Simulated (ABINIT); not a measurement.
# Band structure of HfO₂

HfO₂ (space group P4₂/nmc, No. 137); a = 3.558 Å and c = 5.172 Å. The plot shows bands calculated in ABINIT with the LDA functional (a plane-wave cutoff of 980 eV). Dots are the computed points. Zero is the top of the valence band.

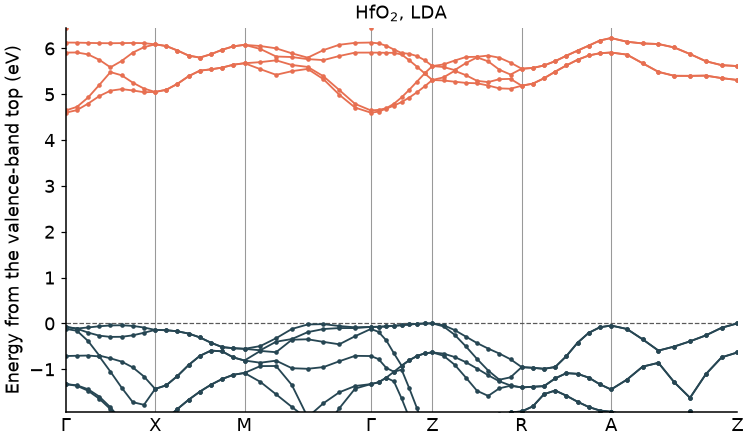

On the lines shown, the highest filled state is at Z, the lowest empty one at Γ. That makes an indirect gap of 4.60 eV. Vertical transitions start at 4.67 eV, at Γ. LDA as a rule gives too small a gap, so the measured one is probably larger. The run leaves out spin–orbit coupling, which for Hf splits and shifts bands noticeably. Pure HfO₂ takes this form only at high temperature.

| point | highest filled (eV) | lowest empty (eV) | difference (eV) |
| --- | --- | --- | --- |
| Γ | −0.08 | 4.60 | 4.67 |
| X | −0.14 | 5.05 | 5.19 |
| M | −0.56 | 5.67 | 6.23 |
| Z | 0.00 | 5.31 | 5.31 |
| R | −0.95 | 5.18 | 6.14 |
| A | −0.05 | 5.91 | 5.96 |

Wall times in the study that this comes from, which may hold more runs than are used here (ABINIT, LDA, HfO2, 6 atoms, cutoff 36 Ha), all on 8 MPI ranks of Arm Neoverse N1, shared host:

| run | k-mesh | wall time |
| --- | --- | --- |
| SCF | 6×6×4 | 55 s |
| bands | – | 77 s |

Each time is that of one step. Some steps read the files of earlier runs, which need not all be listed here.
